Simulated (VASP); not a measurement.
# A first-principles U for Fe2As, part 4 of 4

What U does Fe2As call for? The start is a cell from a database of measured crystal structures.

VASP 6.6.1, plane waves and PAW; the level of theory is named at each step.

Still holding for the runs below: The magnetic state follows from one typed start and may not be the lowest. The k-mesh is coarse for a metal.

So far. Step 7 (Shifted potential, frozen density, alpha 0.1): Energy at zero smearing: -47.13650 eV. Step 8 (Shifted potential, relaxed density, alpha 0.1): Energy at zero smearing: -47.12939 eV.

The database entry behind the starting cell is an old determination (1935), so it need not match the best structure at ambient conditions.

## Step 9: Shifted potential, frozen density, alpha 0.2 (continued)

Level of this step: PBEsol, with a shift of one shell's potential, spin-polarised from a ferromagnetic start; plane waves and PAW (Fe, Fe, As) (VASP).

Spin moment in the PAW sphere by atom:

```
atom  spin moment in the PAW sphere (μB)
 Fe1                                1.97
 Fe2                                2.25
 Fe3                                1.03
 Fe4                                1.03
 As5                               -0.07
 As6                               -0.07
```

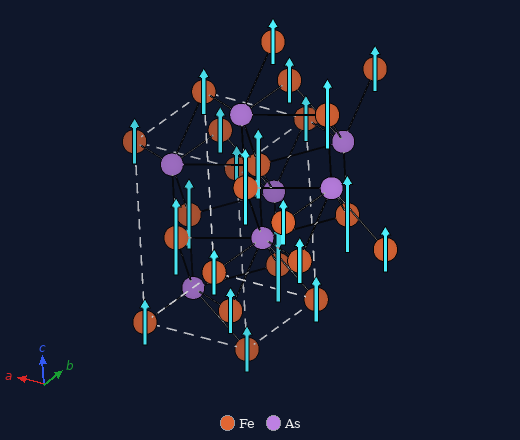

Spin moment in the PAW sphere as arrows, the longest 2.25 μB. Up and down stand for the sign. Arrows give size and sign along the axis of quantisation, drawn up and down the page. 1×2×1 cells are drawn. Some periodic images of atoms are drawn too.

Energy at zero smearing: -47.79525 eV.

## Step 10: Shifted potential, relaxed density, alpha 0.2

INCAR

```
SYSTEM = Fe2As
PREC = Accurate
ENCUT = 350
EDIFF = 1E-06
NELM = 150
ISMEAR = 1
SIGMA = 0.1
LREAL = .FALSE.
ALGO = Normal
GGA = PS
NBANDS = 30
ISPIN = 2
MAGMOM = 3 3 3 3 0 0
LMAXMIX = 4
LORBIT = 11
LWAVE = .FALSE.
LCHARG = .FALSE.
KPAR = 2
AMIX = 0.2
BMIX = 1E-04
AMIX_MAG = 0.8
BMIX_MAG = 1E-04
LDAU = .TRUE.
LDAUTYPE = 3
LDAUL = 2 -1 -1
LDAUU = 0.2 0 0
LDAUJ = 0.2 0 0
```

POSCAR

```
Fe2As
1.0
    3.6270000000      0.0000000000      0.0000000000
    0.0000000000      3.6270000000      0.0000000000
    0.0000000000      0.0000000000      5.9730000000
Fe Fe As
1 3 2
Direct
    0.5000000000      0.0000000000      0.6700000000
    0.0000000000      0.5000000000      0.3300000000
    0.5000000000      0.5000000000      0.0000000000
    0.0000000000      0.0000000000      0.0000000000
    0.5000000000      0.0000000000      0.2650000000
    0.0000000000      0.5000000000      0.7350000000
```

KPOINTS

```
Automatic mesh
0
Gamma
4 4 3
0 0 0
```

The projector-augmented-wave data sets are Fe, Fe and As (PBE family, release 64).

The run is started by

```bash
$ mpirun -np 2 vasp_std
```

What it wrote:

```text
[... set-up lines as in an earlier step ...]
 entering main loop
       N       E                     dE             d eps       ncg     rms          rms(c)
DAV:   1    -0.477943661566E+02   -0.47794E+02   -0.11382E-01  2466   0.274E+00    0.306E+00
DAV:   2    -0.487520049639E+02   -0.95764E+00   -0.39911E+00  2354   0.289E+01    0.141E+01
DAV:   3    -0.477617487146E+02    0.99026E+00   -0.18285E+00  2372   0.213E+01    0.117E+00
DAV:   4    -0.477665670046E+02   -0.48183E-02   -0.65352E-02  1982   0.284E+00    0.686E-01
[...]
DAV:   9    -0.477654500911E+02   -0.94224E-06   -0.18621E-05  1860   0.486E-02    0.196E-02
DAV:  10    -0.477654487496E+02    0.13415E-05   -0.23792E-06   924   0.202E-02    0.975E-03
DAV:  11    -0.477654484715E+02    0.27808E-06   -0.10770E-06   720   0.116E-02
   1 F= -.47765448E+02 E0= -.47767321E+02  d E =0.561817E-02  mag=     6.0711
```

Elapsed: 17 s, on 2 MPI ranks of AMD EPYC 7R43, shared host; peak memory 0.28 GiB.

Parts of OUTCAR (step 10):

```text
  Total       -5.8139222     -5.8139222     -7.4356270      0.0000000      0.0000000      0.0000000
  in kB     -118.5474370   -118.5474370   -151.6144344      0.0000000      0.0000000      0.0000000
  external PRESSURE =    -129.5697694 kB  Pullay stress =       0.0000000 kB

 POSITION                                       TOTAL-FORCE (eV/Angst)
 -----------------------------------------------------------------------------------
      1.81350      0.00000      4.00191         0.000000      0.000000      0.161994
      0.00000      1.81350      1.97109         0.000000      0.000000     -0.170100
      1.81350      1.81350      0.00000         0.000000      0.000000     -0.009631
      0.00000      0.00000      0.00000         0.000000      0.000000     -0.009631
      1.81350      0.00000      1.58285         0.000000      0.000000     -0.124602
      0.00000      1.81350      4.39015         0.000000      0.000000      0.151970
 -----------------------------------------------------------------------------------
    total drift:                                0.000000     -0.000000     -0.000211

  FREE ENERGIE OF THE ION-ELECTRON SYSTEM (eV)
  ---------------------------------------------------
  free  energy   TOTEN  =       -47.7654484715 eV

  energy  without entropy=      -47.7710666451  energy(sigma->0) =      -47.76732120

 magnetization (x)
# of ion       s       p       d       tot
------------------------------------------
    1        0.012  -0.001   2.112   2.123
    2        0.013  -0.000   2.170   2.183
    3       -0.003  -0.011   1.004   0.990
    4       -0.003  -0.011   1.004   0.990
    5        0.005  -0.070  -0.005  -0.070
    6        0.005  -0.070  -0.005  -0.070
--------------------------------------------------
tot          0.030  -0.163   6.280   6.147

[... 2 parts as in an earlier step ...]

[... 1 further part left out ...]
[key lines of the parts left out:]
E-fermi :   6.8412
```

Spin moment in the PAW sphere by atom:

```
atom  spin moment in the PAW sphere (μB)
 Fe1                                2.12
 Fe2                                2.18
 Fe3                                0.99
 Fe4                                0.99
 As5                               -0.07
 As6                               -0.07
```

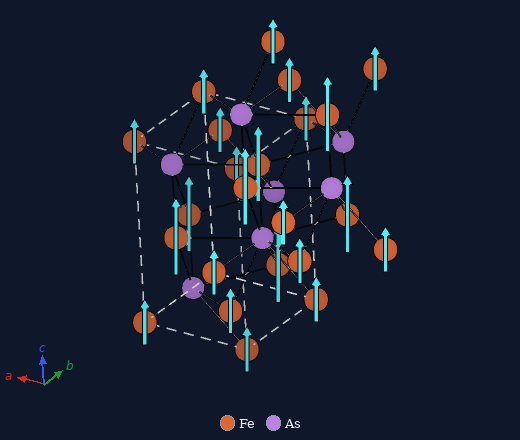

Spin moment in the PAW sphere as arrows, the longest 2.18 μB. Up and down stand for the sign. Arrows give size and sign along the axis of quantisation, drawn up and down the page. 1×2×1 cells are drawn. Some periodic images of atoms are drawn too.

Energy at zero smearing: -47.76732 eV.

## Step 11: Summary

This step: linear-response U, PBEsol; plane waves and PAW (VASP 6.6.1).

This step runs nothing: it gathers the runs above.

This step gave:

```yaml
bare_response: 1.558 e/eV
screened_response: 0.2020 e/eV
u_from_linear_response: 4.309 eV
```

Table of electrons in the shell of the shifted atom by potential shift:

```
potential shift (eV)  frozen density (e)  relaxed density (e)
              -0.200                6.02                 6.28
              -0.100                6.17                 6.30
               0.000                6.32                 6.32
               0.100                6.48                 6.34
               0.200                6.64                 6.36
```

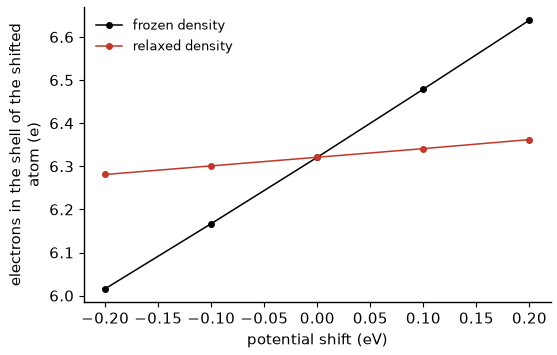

Electrons in the shell of the shifted atom, plotted against potential shift.

## Step 12: Results

| Property | Result |
| --- | --- |
| U from linear response | 4.31 eV |
| bare response | 1.56 e/eV |
| screened response | 0.202 e/eV |

Linear response gives U = 4.3 eV for the d shell of Fe. U = 1/χ − 1/χ₀, with χ the screened and χ₀ the bare slope of the shell's charge; in this program a positive shift raises the charge. The charges are printed to three decimals, which adds noise to both slopes. The value belongs to this projector sphere, magnetic state and cell; a small cell changes it, since the images are shifted too. The bare response exceeds the screened one, as it must for a positive U.

[Lines on the potential files, build, host, timing and source positions are cut from VASP's logs without a mark.]

[Logs are printed without paths, hosts, clocks, repeated set-up lines and the standing remarks that a program may print on its own settings, such as how far it seeks lower states.]

[Hosts, paths, dates, database ids (printed as entryN), source tags and the programs' standing remarks are cut or masked in the printed files.]

[Runs that stopped without an error message from VASP are left out.]

[In band tables of VASP the shares of atoms and orbitals are scaled to a sum of 1 inside the atoms' spheres.]
